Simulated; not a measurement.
# Relaxation around Se on the O site in CaO

Se on the O site in CaO, a crystal with space group Fm3̄m: charge state +1, in a supercell of 54 atoms whose total spin moment was set to 1 μB. The atoms were relaxed with r²SCAN.

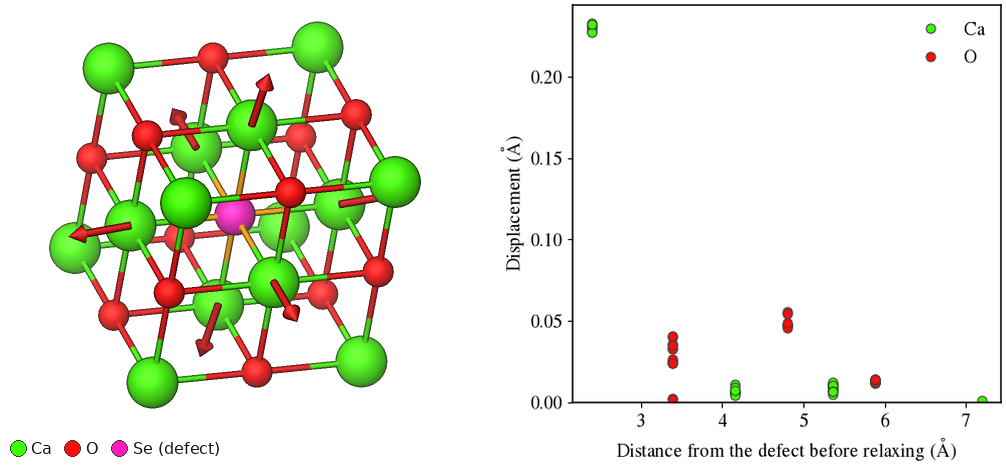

Left: the surroundings of the defect before relaxing, with arrows 6 times as long as the displacements. Right: how far each other atom moves.

The nearest neighbours of the Se atom are six Ca. Their distance from it grows from 2.40 to 2.63 Å on average. The largest displacement of another atom is 0.23 Å; beyond 5.1 Å, half the shortest distance between a defect and its periodic image, no atom moves by more than 0.02 Å.

Measured cost: 6.3 min on 4 threads of Arm Neoverse V1, shared host (relaxation of atoms, r2SCAN, spin-polarised, Ca27SeO26, 54 atoms, charge +1, k-mesh 1×1×1, cutoff 500 eV).
